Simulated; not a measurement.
**CH₈GeInN: a spread of methods and bases**

How do the results and run time of CH₈GeInN respond when the settings are drawn wide?

Program: an electronic-structure code, Gaussian basis. Level of theory: the settings change from run to run. These are calculated values, not measurements.

## 1. The geometry

An earlier PBE0-D4 in a triple-zeta def2 set relaxation fixed the geometry. In takes a core potential in def2 sets; no spin-orbit term is included.

SMILES `C[N]([GeH3])[InH2]`, 12 atoms, charge 0, spin multiplicity 1.

Atoms are counted from 1 here; the program's logs count them from 0.

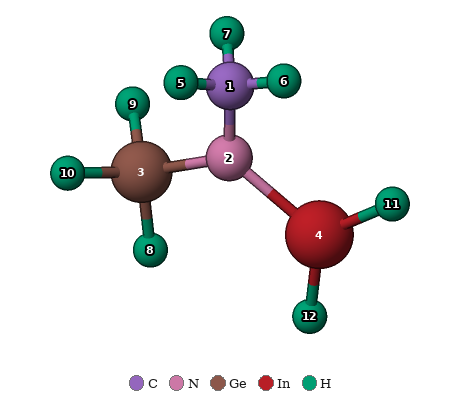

The geometry (carbon purple, nitrogen pink, germanium brown, indium red, hydrogen teal); atoms are numbered from 1 in the order of the file.

## 2. B97/STO-3G

Set apart from the defaults: high accuracy.

in.yaml

```yaml
crystal:
  periodic: [false, false, false]
  atoms:
    - {symbol: C, position_ang: [0.033368, 1.394034, -0.561188]}
    - {symbol: N, position_ang: [-0.079245, 0.014929, -0.118204]}
    - {symbol: Ge, position_ang: [0.873747, -0.388061, 1.396935]}
    - {symbol: In, position_ang: [-1.216116, -1.328441, -1.129067]}
    - {symbol: H, position_ang: [1.070548, 1.671746, -0.796711]}
    - {symbol: H, position_ang: [-0.556587, 1.569047, -1.466437]}
    - {symbol: H, position_ang: [-0.325523, 2.104690, 0.196806]}
    - {symbol: H, position_ang: [0.641206, -1.873874, 1.714875]}
    - {symbol: H, position_ang: [0.403921, 0.494853, 2.575940]}
    - {symbol: H, position_ang: [2.378652, -0.115005, 1.171341]}
    - {symbol: H, position_ang: [-1.976398, -0.632819, -2.499637]}
    - {symbol: H, position_ang: [-1.247562, -2.911099, -0.484661]}
basis:
  gaussian: {orbitals: STO-3G}
hamiltonian: {xc: {name: B97}}
accuracy: high
```

The run is started by

```bash
> dft run in.yaml --threads 2 --pin off --events-out ev --progress --plain --max-ram 32768MiB --backend cpu
```

Output:

```text
Functional definition: B97
  name "B97"
  cite "Becke, J. Chem. Phys. 107, 8554 (1997) doi:10.1063/1.475007"
  parameter cx = 0.1943
  parameter cx0 = 0.8094
  parameter cx1 = 0.5073
  parameter cx2 = 0.7481
  parameter css0 = 0.1737
  parameter css1 = 2.3487
  parameter css2 = -2.4868
  parameter cos0 = 0.9454
  parameter cos1 = 0.7471
  parameter cos2 = -4.5961
  exchange = spin_sum(e_x_unif_s*poly(b97_u_x, cx0, cx1, cx2)) + cx*exact_x
  correlation = spin_sum(e_c_pw_same_spin*poly(b97_u_same, css0, css1, css2))
      + integral(e_c_pw_opposite_spin*poly(b97_u_opposite, cos0, cos1, cos2))
1211 factors; integrals over basis functions are off by at most 1.8e-8 eV
mean field evaluation 1: about -213174.3107 eV, gradient 3.6e1 eV
mean field evaluation 2: about -213166.1800 eV, gradient 6.5e1 eV
mean field evaluation 4: about -213178.3435 eV, gradient 1.5e0 eV
mean field evaluation 8: about -213178.2625 eV, gradient 8.7e-2 eV
mean field evaluation 16: about -213178.2625 eV, gradient 3.2e-6 eV
mean field -213178.26250195 eV, -7834.1566495305 hartree, gradient 9.2e-8 eV, S^2 0.000000; 0 other end points of the search recorded, 0 dependent functions left out
reference -213178.26250373 eV, -7834.1566495958 hartree; 51, 51 occupied and 12, 12 virtual orbitals, 1211 factors
Total energy: -213178.26250373 eV, -7834.1566495958 hartree
```

It took 11 s on 2 threads of AMD EPYC 7R13, shared host.

## 3. BHLYP/x2c-TZVPPall

Set apart from the defaults: charge -1, multiplicity 2, atoms shaken by 0.03 Å, a grid of angular degree 23.

in.yaml

```yaml
crystal:
  periodic: [false, false, false]
  atoms:
    - {symbol: C, position_ang: [-0.024448, 1.419782, -0.536822]}
    - {symbol: N, position_ang: [-0.090143, 0.020825, -0.109399]}
    - {symbol: Ge, position_ang: [0.847639, -0.400690, 1.433466]}
    - {symbol: In, position_ang: [-1.190160, -1.314356, -1.071156]}
    - {symbol: H, position_ang: [1.061287, 1.631612, -0.762380]}
    - {symbol: H, position_ang: [-0.574120, 1.550400, -1.501663]}
    - {symbol: H, position_ang: [-0.330136, 2.101924, 0.159848]}
    - {symbol: H, position_ang: [0.633459, -1.854673, 1.719153]}
    - {symbol: H, position_ang: [0.359061, 0.561554, 2.594676]}
    - {symbol: H, position_ang: [2.442377, -0.056493, 1.148065]}
    - {symbol: H, position_ang: [-1.907866, -0.627008, -2.527285]}
    - {symbol: H, position_ang: [-1.225514, -2.936994, -0.481014]}
basis:
  gaussian: {orbitals: x2c-TZVPPall, final_grid: {core_spheres: 8, valence_spheres: 7, degree: 23}}
total_charge: -1
magnetization: {spin_polarized: true, initial_magnetization: 1}
hamiltonian: {xc: {name: BHLYP}}
output: {forces: true}
```

The run is started by

```bash
> dft run in.yaml --threads 2 --pin off --events-out ev --progress --plain --max-ram 32768MiB --backend cuda --devices 0, --max-vram 18GiB
```

Output, shortened:

```text
Functional definition: BHLYP
  name "BHLYP"
  cite "Becke, J. Chem. Phys. 98, 1372 (1993) doi:10.1063/1.464304"
  cite "Becke, Phys. Rev. A 38, 3098 (1988) doi:10.1103/PhysRevA.38.3098"
  cite "Lee, Yang & Parr, Phys. Rev. B 37, 785 (1988) doi:10.1103/PhysRevB.37.785"
[...]
2043 factors; their error is unknown
[...]
mean field -219798.40334822 eV, -8077.4423383384 hartree, gradient 2.8e-5 eV, S^2 0.755071; 2 other end points of the search recorded, 0 dependent functions left out
[...]
reference -219798.40356229 eV, -8077.4423462051 hartree; 52, 51 occupied and 230, 231 virtual orbitals, 2043 factors
Total energy: -219798.40356229 eV, -8077.4423462051 hartree
Relativity: scalar
Atom 0 at    -0.024448     1.419782    -0.536822 Å, force     2.210786    -2.725645    -2.705746 eV/Å
Atom 1 at    -0.090143     0.020825    -0.109399 Å, force     1.546900     1.756911     2.185162 eV/Å
Atom 2 at     0.847639    -0.400690     1.433466 Å, force     0.247694     1.786531    -1.609215 eV/Å
Atom 3 at    -1.190160    -1.314356    -1.071156 Å, force    -1.871157    -1.454206    -1.364766 eV/Å
Atom 4 at     1.061287     1.631612    -0.762380 Å, force    -0.983771     0.316329     0.036060 eV/Å
Atom 5 at    -0.574120     1.550400    -1.501663 Å, force     0.369314     0.006210     1.008680 eV/Å
Atom 6 at    -0.330136     2.101924     0.159848 Å, force    -1.063839     1.727555     1.788195 eV/Å
Atom 7 at     0.633459    -1.854673     1.719153 Å, force     0.061303    -0.373093     0.291237 eV/Å
Atom 8 at     0.359061     0.561554     2.594676 Å, force     0.383062    -0.536004    -0.264661 eV/Å
Atom 9 at     2.442377    -0.056493     1.148065 Å, force    -1.251807    -0.357584     0.515802 eV/Å
Atom 10 at    -1.907866    -0.627008    -2.527285 Å, force     0.219885    -0.171484     0.189812 eV/Å
Atom 11 at    -1.225514    -2.936994    -0.481014 Å, force     0.131630     0.024479    -0.070560 eV/Å
Dipole moment:     0.621973     0.418586     0.712191 e Å
```

Wall time 5.5 s (1 × H100 (card shared with other runs) with 2 threads of AMD EPYC 7R13, shared host); peak host memory 1 GiB.

Largest force 4.431 eV/Å, ⟨S²⟩ 0.755.

## 4. wB97M-V/def2-SVP

This run has high accuracy.

in.yaml

```yaml
crystal:
  periodic: [false, false, false]
  atoms:
    - {symbol: C, position_ang: [0.033368, 1.394034, -0.561188]}
    - {symbol: N, position_ang: [-0.079245, 0.014929, -0.118204]}
    - {symbol: Ge, position_ang: [0.873747, -0.388061, 1.396935]}
    - {symbol: In, position_ang: [-1.216116, -1.328441, -1.129067]}
    - {symbol: H, position_ang: [1.070548, 1.671746, -0.796711]}
    - {symbol: H, position_ang: [-0.556587, 1.569047, -1.466437]}
    - {symbol: H, position_ang: [-0.325523, 2.104690, 0.196806]}
    - {symbol: H, position_ang: [0.641206, -1.873874, 1.714875]}
    - {symbol: H, position_ang: [0.403921, 0.494853, 2.575940]}
    - {symbol: H, position_ang: [2.378652, -0.115005, 1.171341]}
    - {symbol: H, position_ang: [-1.976398, -0.632819, -2.499637]}
    - {symbol: H, position_ang: [-1.247562, -2.911099, -0.484661]}
basis:
  gaussian: {orbitals: def2-SVP}
hamiltonian: {xc: {name: wB97M-V}}
accuracy: high
output: {forces: true}
```

The run is started by

```bash
> dft run in.yaml --threads 2 --pin off --events-out ev --progress --plain --max-ram 32768MiB --backend cpu
```

Output, shortened:

```text
Functional definition: wB97M-V
  name "wB97M-V"
  cite "Mardirossian & Head-Gordon, J. Chem. Phys. 144, 214110 (2016) doi:10.1063/1.4952647"
  cite "Becke, J. Chem. Phys. 107, 8554 (1997) doi:10.1063/1.475007"
  cite "Vydrov & Van Voorhis, J. Chem. Phys. 133, 244103 (2010) doi:10.1063/1.3521275"
  # Of w^i u^j: cxij and so on, Table III.
[...]
  gx(w, u) = 1 - cx + cx01*u + cx10*w
  gss(w, u) = css00 + css04*u^4 + css10*w + css20*w^2 + css43*w^4*u^3
  gos(w, u) = cos00 + cos10*w + (cos20 + cos21*u)*w^2 + (cos60 + cos61*u)*w^6
[...]
      + integral(e_c_pw_mod_opposite_spin*gos(b97_w_opposite, b97_u_opposite)) + vv10(b, c)
3048 factors; integrals over basis functions are off by at most 1.3e-8 eV
519 factors; integrals over basis functions are off by at most 2.4e-9 eV
[...]
Atom 2 at     0.873747    -0.388061     1.396935 Å, force     0.058460    -0.032331     0.095952 eV/Å
Atom 3 at    -1.216116    -1.328441    -1.129067 Å, force    -0.097112    -0.112473    -0.088882 eV/Å
Atom 4 at     1.070548     1.671746    -0.796711 Å, force     0.226462     0.096395    -0.059229 eV/Å
Atom 5 at    -0.556587     1.569047    -1.466437 Å, force    -0.126008     0.071779    -0.208397 eV/Å
Atom 6 at    -0.325523     2.104690     0.196806 Å, force    -0.070987     0.189314     0.151727 eV/Å
Atom 7 at     0.641206    -1.873874     1.714875 Å, force     0.011554     0.048504    -0.003962 eV/Å
Atom 8 at     0.403921     0.494853     2.575940 Å, force     0.015862    -0.037892    -0.043332 eV/Å
Atom 9 at     2.378652    -0.115005     1.171341 Å, force    -0.056444    -0.015053     0.008396 eV/Å
Atom 10 at    -1.976398    -0.632819    -2.499637 Å, force    -0.018431    -0.023291    -0.015446 eV/Å
Atom 11 at    -1.247562    -2.911099    -0.484661 Å, force    -0.016005    -0.024684    -0.011043 eV/Å
Dipole moment:    -0.071705     0.001061    -0.100893 e Å
```

It took 59 s on 2 threads of AMD EPYC 7R13, shared host; peak memory 1.2 GiB.

Largest force 0.254 eV/Å, dipole 0.59 D.

## 5. revPBE/ANO-RCC-VTZP

This run has the search for lower states set to off.

in.yaml, as its differences from that of step 4:

```diff
@@ -16,5 +16,5 @@
 basis:
-  gaussian: {orbitals: def2-SVP}
-hamiltonian: {xc: {name: wB97M-V}}
-accuracy: high
+  gaussian: {orbitals: ANO-RCC-VTZP}
+hamiltonian: {xc: {name: revPBE}}
+scf: {lower_state_search: off}
 output: {forces: true}
```

The run is started by

```bash
> dft run in.yaml --threads 2 --pin off --events-out ev --progress --plain --max-ram 32768MiB --backend cuda --devices 0, --max-vram 18GiB
```

Output, shortened:

```text
Functional definition: revPBE
  name "revPBE"
  cite "Zhang & Yang, Phys. Rev. Lett. 80, 890 (1998) doi:10.1103/PhysRevLett.80.890"
  cite "Perdew, Burke & Ernzerhof, Phys. Rev. Lett. 77, 3865 (1996) doi:10.1103/PhysRevLett.77.3865"
[...]
1985 factors; their error is unknown
[...]
mean field -219790.46656902 eV, -8077.1506670825 hartree, gradient 6.2e-6 eV, S^2 0.000000; 0 other end points of the search recorded, 0 dependent functions left out
[...]
reference -219790.46669775 eV, -8077.1506718133 hartree; 51, 51 occupied and 232, 232 virtual orbitals, 1985 factors
Total energy: -219790.46669775 eV, -8077.1506718133 hartree
Relativity: scalar
Atom 0 at     0.033368     1.394034    -0.561188 Å, force     0.027809     0.294464    -0.086046 eV/Å
Atom 1 at    -0.079245     0.014929    -0.118204 Å, force    -0.057682    -0.031700    -0.068737 eV/Å
[...]
Atom 4 at     1.070548     1.671746    -0.796711 Å, force     0.228540     0.081817    -0.059398 eV/Å
Atom 5 at    -0.556587     1.569047    -1.466437 Å, force    -0.119373     0.048687    -0.189005 eV/Å
Atom 6 at    -0.325523     2.104690     0.196806 Å, force    -0.077335     0.177379     0.157574 eV/Å
Atom 7 at     0.641206    -1.873874     1.714875 Å, force    -0.002314    -0.047943     0.018357 eV/Å
Atom 8 at     0.403921     0.494853     2.575940 Å, force    -0.022031     0.045671     0.065412 eV/Å
Atom 9 at     2.378652    -0.115005     1.171341 Å, force     0.081758     0.014076    -0.008124 eV/Å
Atom 10 at    -1.976398    -0.632819    -2.499637 Å, force    -0.088262     0.091216    -0.163468 eV/Å
Atom 11 at    -1.247562    -2.911099    -0.484661 Å, force    -0.003995    -0.192325     0.078658 eV/Å
Dipole moment:    -0.046521     0.033785    -0.079854 e Å
Checks for a lower state left out: stability, starts, cluster_reference, orbital_swaps, neighbouring_geometries, increment
```

Wall time 6 s (1 × H100 (card shared with other runs) with 2 threads of AMD EPYC 7R13, shared host); peak host memory 1 GiB.

Largest force 0.556 eV/Å, dipole 0.47 D.

(Continued in part 2 of 2.)
